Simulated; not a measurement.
# Ca$_{2}$CoSi$_{2}$O$_{7}$: geometry relaxation (part 1 of 2)

The run: geometry relaxation of Ca$_{2}$CoSi$_{2}$O$_{7}$ (P-42₁m, 24 atoms in the cell). Method and program: DFT PBE, scalar-relativistic, plane waves, PAW, spin-polarised.

The structure derives from an entry of the Crystallography Open Database. Figures and captions count atoms from 1; the log counts them from 0 in places.

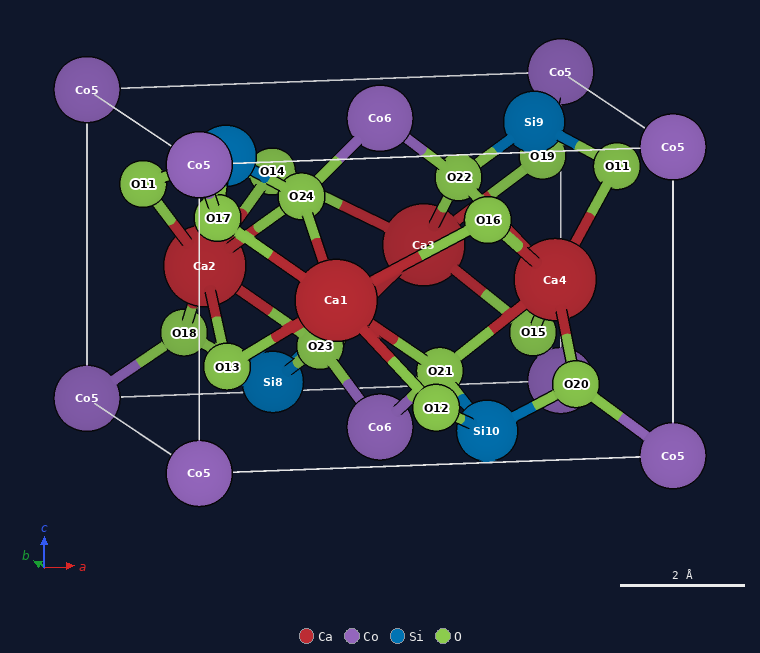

**Figure 1.** The input geometry (ball-and-stick view of the cell of the calculation, seen slightly off an axis; atoms are numbered from 1 in the order of the input).

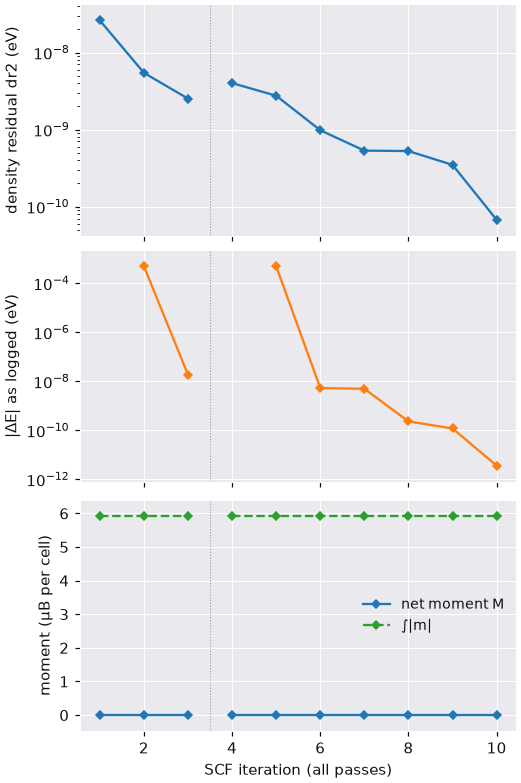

**Figure 2.** Convergence of the self-consistent field: density residual dr2, size of the energy change and magnetic moment against the SCF iteration. The dotted lines part the SCF passes of the relaxation: geometry steps, rejected trials and re-solves on a re-selected basis. The passes take 3 and 7 iterations. The net moment stays at 0.0 μB per cell.

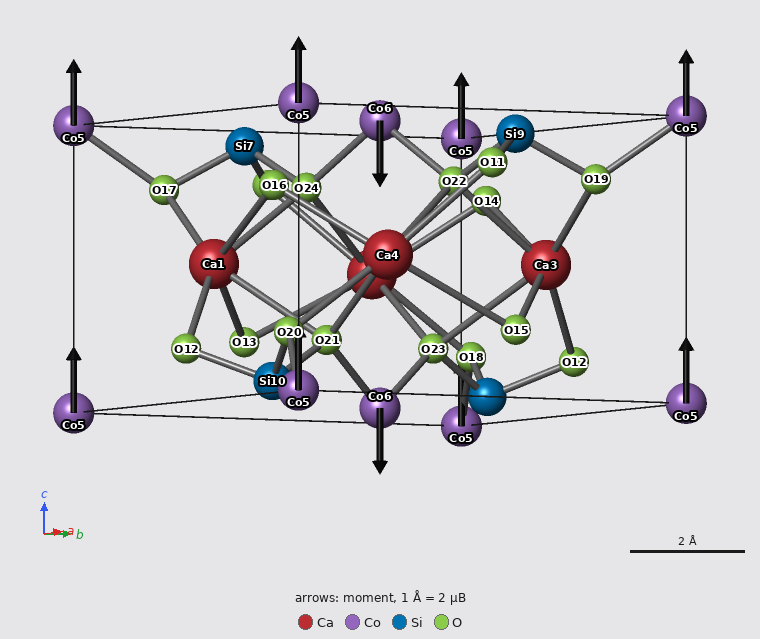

**Figure 3.** Magnetic moments of the sites as black arrows (ball-and-stick view of the cell of the calculation, seen at an oblique angle; atoms are numbered from 1 in the order of the input); small moments hardly show. The run is collinear, so the axis drawn is arbitrary. Site moments: Co6 (−2.36 μB); Co5 (2.36 μB); O17, O18, O19, O20 (0.05 μB); O21, O22, O23, O24 (−0.05 μB). They are counted near the atoms and needn't add up to the moment of the cell.

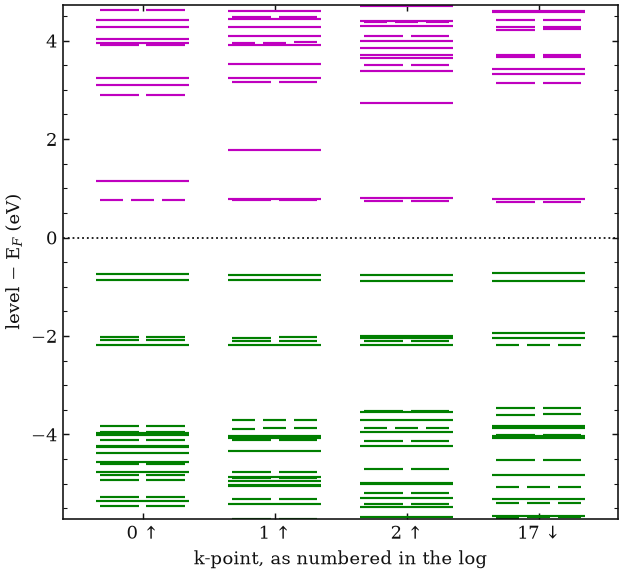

**Figure 4.** Kohn–Sham levels near the Fermi level (dotted) at the few k-points that the log prints; levels within 0.02 eV of each other stand side by side. Among these points the highest filled and lowest empty levels are 1.44 eV apart; the gap on the full mesh, 1.41 eV, has an edge at a point that isn't printed.

The input that produced these results follows, with the program's output.

**Input file**
```yaml
crystal:
  lattice:
    - [7.8854199454, 0.0, 0.0]
    - [0.0, 7.8854199454, 0.0]
    - [0.0, 0.0, 5.0649289108]
  atoms:
    - { symbol: Ca, position: [0.3294380755, 0.1705619245, 0.5000033761] }
    - { symbol: Ca, position: [0.1705619245, 0.6705619245, 0.4999966239] }
    - { symbol: Ca, position: [0.6705619245, 0.8294380755, 0.5000033761] }
    - { symbol: Ca, position: [0.8294380755, 0.3294380755, 0.4999966239] }
    - { symbol: Co, position: [0.0, 0.0, 0.0], spin: 2.59 }
    - { symbol: Co, position: [0.5, 0.5, 0.0], spin: -2.59 }
    - { symbol: Si, position: [0.1411295851, 0.3588704149, 0.9332171497] }
    - { symbol: Si, position: [0.3588704149, 0.8588704149, 0.0667828503] }
    - { symbol: Si, position: [0.8588704149, 0.6411295851, 0.9332171497] }
    - { symbol: Si, position: [0.6411295851, 0.1411295851, 0.0667828503] }
    - { symbol: O, position: [0.0, 0.5, 0.8159109075] }
    - { symbol: O, position: [0.5, 0.0, 0.1840890925] }
    - { symbol: O, position: [0.1431578137, 0.3568421863, 0.251019295] }
    - { symbol: O, position: [0.3568421863, 0.8568421863, 0.748980705] }
    - { symbol: O, position: [0.8568421863, 0.6431578137, 0.251019295] }
    - { symbol: O, position: [0.6431578137, 0.1431578137, 0.748980705] }
    - { symbol: O, position: [0.0825162048, 0.1852843673, 0.7778165505] }
    - { symbol: O, position: [0.1852843673, 0.9174837952, 0.2221834495] }
    - { symbol: O, position: [0.9174837952, 0.8147156327, 0.7778165505] }
    - { symbol: O, position: [0.8147156327, 0.0825162048, 0.2221834495] }
    - { symbol: O, position: [0.5825162048, 0.3147156327, 0.2221834495] }
    - { symbol: O, position: [0.6852843673, 0.5825162048, 0.7778165505] }
    - { symbol: O, position: [0.4174837952, 0.6852843673, 0.2221834495] }
    - { symbol: O, position: [0.3147156327, 0.4174837952, 0.7778165505] }
basis:
  ecutwfc: 420
  ecutrho_ratio: 4
kpoints:
  mp_grid: { grid: [4, 4, 4] }
hamiltonian:
  xc: pbe
scf:
  occupations: { method: gaussian, width: 0.05 }
  lower_state_search: "off"
output:
  forces: true
  stress: true
  eigenvalues: true
  populations: true
magnetization:
  spin_polarized: true
relax:
  f_tol: 0.01
  max_steps: 30
  cell: { stress_tol: 0.05 }
checkpoint:
  read: start.run
  write: ck
  compress: false
  write_wavefunctions: false
  write_every: 100000
```

Command:
```bash
dft run input.yaml --threads 8 --pin off --max-ram 22528MiB --backend cpu --events-out ev --progress --plain --runs-dir out
```

**The program's output**
```
Warning: checkpoint.read: spin seed differs: saved 41640c8236f8…, current 296a55885b87…; the loaded state replaces the seed-built initial guess (but the starting_ns of a DFT+U solve that opens without the state's occupation matrices), so the run may converge into the producing seed's basin, or, where the symmetry group that follows from this deck's starting moments and starting_ns does not hold the saved magnetisation, lose that magnetisation at its first build. Where atoms have moved since the state was saved, this difference can also decide whether moments are moved with them. A self-consistent run of this deck without the state starts from its starting moments and, under a DFT+U term, its starting_ns
Engine: dft, x86_64-unknown-linux-gnu
Pseudopotentials: kind: paw
Pseudopotential: Ca, paw, valence charge 10, recommended cutoff 420 eV (normal), Ca.paw
Pseudopotential: Co, paw, valence charge 17, recommended cutoff 420 eV (normal), Co.paw
Pseudopotential: Si, paw, valence charge 4, recommended cutoff 420 eV (normal), Si.paw
Pseudopotential: O, paw, valence charge 6, recommended cutoff 420 eV (normal), O.paw
Functional definition: PBE
  parameter kappa = 0.804
  parameter beta = 0.06672455060314922
  exchange = pbe_x(kappa = kappa, mu = beta*pi^2/3)
  correlation = pbe_c(beta = beta)
Crystal: 24 atoms, lattice volume = 314.937 Å³
Basis set: ecut = 420 eV, 6209 PW (Γ), exchange–correlation on 108×108×72 points (8 copies of the dense FFT grid, shifted against one another)
Bands: 114, of which v1, the nominal top of the filled ones, is band 87 counted from 1 (86 counted from 0)
Symmetry: 4 space group operations
Space group: P-4 (ITA 81), of the structure as read, at distance tolerance 6.8e-5 Å
Magnetic group: BNS 113.271 (UNI 931), of the structure as read, at distance tolerance 6.8e-5 Å
k-points: 18 of 64 (time reversal used)
Non-local potential: Ca, projectors of the file, l = 0: 3, l = 1: 2, l = 2: 2
Non-local potential: Co, projectors of the file, l = 0: 3, l = 1: 2, l = 2: 3, l = 3: 1
Non-local potential: Si, projectors of the file, l = 0: 2, l = 1: 2, l = 2: 2
Non-local potential: O, projectors of the file, l = 0: 2, l = 1: 2, l = 2: 1
PAW form: soft (Blöchl's): semilocal exchange-correlation on the pseudo side does not see the compensation charge
PAW one-centre angular grid: Ca, 110 points (default); XC on 64 Gauss nodes
PAW one-centre angular grid: Co, 590 points (default); XC on 64 Gauss nodes
PAW one-centre angular grid: Si, 110 points (default); XC on 64 Gauss nodes
PAW one-centre angular grid: O, 110 points (default); XC on 64 Gauss nodes
Initial density: read from a saved state, or passed on in memory by an earlier SCF of this step, an earlier step, the calling program or the single point that the run made first
Starting moments: Σ|m| = 5.18 μB on 2 of 24 sites; this step starts from the density that it was given
Initial wavefunctions: pseudopotential atomic-orbital guess
Functional: x = pbe(κ = 0.804, μ = 0.2195149727645171), c = pbe(β = 0.06672455060314922)
iter 1 solved again at ethr=4.25e-7 eV; its pass at ethr=3.10e-3 eV (dr2=7.40e-4 eV) is discarded
SCF iter   1: F=—  HF=-28034.629619 eV  |F-HF|=—  |Δ(HF+E_count)|=         —  Δρ=2.72e-6 (↑2.66e-6 ↓2.72e-6)  dr2=2.61e-8  dr2_m=8.08e-10  M=0.000 μB ∫|m|=5.931 μB  β_m=0.30  ethr=4.25e-7  ⟨swp⟩=5.5  Hψ=31814  notcnv=0
eigensolver tolerance schedule: the retry pair's looser diagonalisation over-reported the residual by 28372.70 of it (diagonalisation noise at an unbounded share of the residual, at the tolerance the schedule requests for it); recorded, not acted on — ethr = c·dr2/N_el stays at c = 1.0e-1
preconditioner: auto → Resta (q_TF=auto, 2.471 Å⁻¹)  ε∞=4.1  [insulator: Δε(μ)=1.410 eV  Ē_g=14.627 eV  σ=0.050 eV  W_gap=1.00  n_scr=70 (ndim 8)  ℏωp=25.6 eV  f_vac=0.061  D(μ)=0.00/eV (n_scr^D=0)  ε∞_Penn≈4.1]
spin=Collinear: Resta preconditioning applied to the charge; magnetization (m = ρ↑ − ρ↓) channel mixes plain (no charge-response kernel on spin).
SCF iter   2: F=—  HF=-28034.630119 eV  |F-HF|=—  |Δ(HF+E_count)|=   5.00e-4  Δρ=1.61e-6 (↑1.60e-6 ↓1.61e-6)  dr2=5.45e-9  dr2_m=5.83e-10  M=0.000 μB ∫|m|=5.931 μB  β_m=0.34  ethr=1.50e-11  ⟨swp⟩=9.7  Hψ=20629  notcnv=0
SCF iter   3: F=-28034.630119 eV  HF=-28034.630119 eV  |F-HF|=1.69e-8  |Δ(HF+E_count)|=   1.86e-8  Δρ=1.15e-6 (↑1.15e-6 ↓1.15e-6)  dr2=2.52e-9  dr2_m=4.40e-10  M=0.000 μB ∫|m|=5.931 μB  ethr=3.13e-12  ⟨swp⟩=1.0  Hψ=9930  notcnv=0
SCF 1 converged in 3 iterations: F = -28034.630119 eV  dr2 = 2.52e-9
  greatest PAW one-centre occupation: 1.004 electrons in one spin orbital (limit 2), on the Co atom at site 5 (counted from 0), in its partial waves of l = 1
relax step   1: F+E_penalty+E_count = -28034.63011915 eV  Δ(F+E_penalty+E_count) = +0.000e0 eV  max|allowed force component| = 6.254e-3 eV/Å  Δτ_max = 0.0000 Å  P = -0.026 GPa  Ω = 314.937 Å³  (3 SCF iters, dr2 threshold 1.00e-7 eV, accepted)
Initial density: handed on by an earlier stage of this run
Initial wavefunctions: pseudopotential atomic-orbital guess (no wavefunctions were taken with the density)
iter 1 solved again at ethr=4.26e-7 eV; its pass at ethr=3.10e-3 eV (dr2=7.41e-4 eV) is discarded
SCF iter   1: F=—  HF=-28034.629624 eV  |F-HF|=—  |Δ(HF+E_count)|=         —  Δρ=1.22e-6 (↑1.22e-6 ↓1.22e-6)  dr2=4.01e-9  dr2_m=4.61e-10  M=0.000 μB ∫|m|=5.931 μB  β_m=0.30  ethr=4.26e-7  ⟨swp⟩=5.5  Hψ=31814  notcnv=0
eigensolver tolerance schedule: the retry pair's looser diagonalisation over-reported the residual by 184641.15 of it (diagonalisation noise at an unbounded share of the residual, at the tolerance the schedule requests for it); recorded, not acted on — ethr = c·dr2/N_el stays at c = 1.0e-1
spin=Collinear: Resta preconditioning applied to the charge; magnetization (m = ρ↑ − ρ↓) channel mixes plain (no charge-response kernel on spin).
SCF iter   2: F=—  HF=-28034.630119 eV  |F-HF|=—  |Δ(HF+E_count)|=   4.95e-4  Δρ=9.47e-7 (↑9.46e-7 ↓9.47e-7)  dr2=2.75e-9  dr2_m=3.55e-10  M=0.000 μB ∫|m|=5.931 μB  β_m=0.39  ethr=2.31e-12  ⟨swp⟩=4.0  Hψ=12127  notcnv=0
SCF iter   3: F=—  HF=-28034.630119 eV  |F-HF|=—  |Δ(HF+E_count)|=   5.36e-9  Δρ=6.60e-7 (↑6.59e-7 ↓6.60e-7)  dr2=9.80e-10  dr2_m=2.67e-10  M=0.000 μB ∫|m|=5.931 μB  β_m=0.70  ethr=1.58e-12  ⟨swp⟩=2.1  Hψ=5149  notcnv=0
SCF iter   4: F=—  HF=-28034.630119 eV  |F-HF|=—  |Δ(HF+E_count)|=   4.99e-9  Δρ=3.23e-7 (↑3.23e-7 ↓3.22e-7)  dr2=5.33e-10  dr2_m=6.49e-11  M=0.000 μB ∫|m|=5.931 μB  β_m=0.71  ethr=1.00e-12  ⟨swp⟩=2.0  Hψ=7176  notcnv=0
SCF iter   5: F=—  HF=-28034.630119 eV  |F-HF|=—  |Δ(HF+E_count)|=  2.33e-10  Δρ=2.55e-7 (↑2.55e-7 ↓2.53e-7)  dr2=5.26e-10  dr2_m=2.03e-11  M=0.000 μB ∫|m|=5.931 μB  β_m=0.76  ethr=1.00e-12  ⟨swp⟩=2.0  Hψ=4296  notcnv=0
SCF iter   6: F=—  HF=-28034.630119 eV  |F-HF|=—  |Δ(HF+E_count)|=  1.20e-10  Δρ=2.15e-7 (↑2.15e-7 ↓2.14e-7)  dr2=3.48e-10  dr2_m=9.48e-12  M=0.000 μB ∫|m|=5.931 μB  β_m=0.76  ethr=1.00e-12  ⟨swp⟩=2.0  Hψ=4296  notcnv=0
SCF iter   7: F=-28034.630119 eV  HF=-28034.630119 eV  |F-HF|=4.00e-11  |Δ(HF+E_count)|=  3.64e-12  Δρ=7.96e-8 (↑7.93e-8 ↓7.96e-8)  dr2=6.73e-11  dr2_m=7.48e-13  M=0.000 μB ∫|m|=5.931 μB  ethr=1.00e-12  ⟨swp⟩=6.6  Hψ=14562  notcnv=0
SCF 2 converged in 7 iterations: F = -28034.630119 eV  dr2 = 6.73e-11
relax step   2: F+E_penalty+E_count = -28034.63011915 eV  Δ(F+E_penalty+E_count) = -2.470e-9 eV  max|allowed force component| = 6.255e-3 eV/Å  Δτ_max = 0.0000 Å  P = -0.026 GPa  Ω = 314.937 Å³  stress off target by 2.63e-2 GPa  SCF on the basis re-selected at this cell (its energy is not comparable with the rows above)  (7 SCF iters)
basis re-selected at this cell: Δ(F+E_penalty+E_count) = -2.470e-9 eV, ΔP = -0.000 GPa vs the last step (what re-selecting the basis moved, of the pressure what is left beyond the Pulay correction that the steps carried, after the strain that the cell walked since its last selection, with what the two solves' SCF thresholds leave and, on support functions, any second-order correction that the steps lacked; it is no measure of the basis error at this ecutwfc). This SCF's stress stands 2.63e-2 GPa from its target on what of the cell is left free (relax.cell.stress_tol is 5.00e-2 GPa) and its largest allowed force component is 6.26e-3 eV/Å (relax.f_tol is 1.00e-2 eV/Å): within both
SCF converged after 7 iterations
Magnetization: 0.0000 μB (87.0000 up, 87.0000 down)
Absolute magnetization: 5.9285 μB (∫|ρ↑−ρ↓|, with the PAW one-centre terms)
Spin contamination: 2.9894 ħ² per cell (⟨S²⟩ above its minimum at these occupations)
Per-site moments (μB) at R_I (Å): [(-9.665666365869219e-11, 0.9921075165757037), (-9.665643188428598e-11, 0.9921075165757037), (-9.665678434741406e-11, 0.9921075165757045), (-9.665651889003463e-11, 0.9921075165757037), (2.355472126791246, 0.8066909948550494), (-2.355472141454572, 0.8066909948550487), (-2.0082366273020753e-10, 0.6640442228276447), (-2.00823906762279e-10, 0.6640442228276451), (-2.0082367805679226e-10, 0.6640442228276447), (-2.0082397252753167e-10, 0.6640442228276451), (1.2537129971628734e-9, 0.6939266768431765), (1.2537128705446695e-9, 0.6939266768431763), (5.612129853163192e-10, 0.6640442228276447), (5.612130829895412e-10, 0.6640442228276451), (5.612129465777967e-10, 0.6640442228276447), (5.612130854019969e-10, 0.6640442228276451), (0.05293231737088482, 0.678652940574365), (0.05293231737088468, 0.6786529405743649), (0.05293231737088456, 0.6786529405743652), (0.052932317370884524, 0.6786529405743651), (-0.05293231321908483, 0.6786529405743649), (-0.05293231321908491, 0.6786529405743652), (-0.05293231321908488, 0.6786529405743651), (-0.05293231321908489, 0.678652940574365)]
Free energy (F): -28034.630119 eV
Harris-Foulkes:  -28034.630119 eV  (|F-HF|=4.00e-11)
Internal energy: -28034.630119 eV  (E = F + TS)
E sigma→0 (E₀):  -28034.630119 eV
Fermi energy:    8.571230 eV
--- Per-component energies (eV) ---
  E_band       = -1536.837063
  E_kinetic    = 4658.126432
  E_local      = -17138.431954  (includes V_loc(G=0)·N_el)
  E_nonlocal   = 1954.389331
  E_hartree    = 6679.765595
  E_xc         = -2127.405794
  E_vxc        = -2608.642583  (∫ρ·V_xc dr)
  E_paw        = -10741.609033  (= ΣΔE_a)
  E_vpaw       = -1761.844291  (= ΣTr[D̂ρ^β])
  E_aug_tail   = 0.035030  (compensation charges beyond the density's cutoff)
  E_ewald      = -11319.499726
  E_smearing   = -0.000000  (= −TS)
  E_closure    = 0.000000  (closes the sum)
  Σ components = -28034.630119   (vs F -28034.630119, Δ=0.00e0)
```

Time and hardware: the PBE cell relaxation behind this (24 atoms in its input) needed 33 s of wall time on 8 threads of AMD EPYC 7R43 (Zen 3), with a peak memory of 2.2 GiB. The host was shared, so the time is rough. The program was a development build.
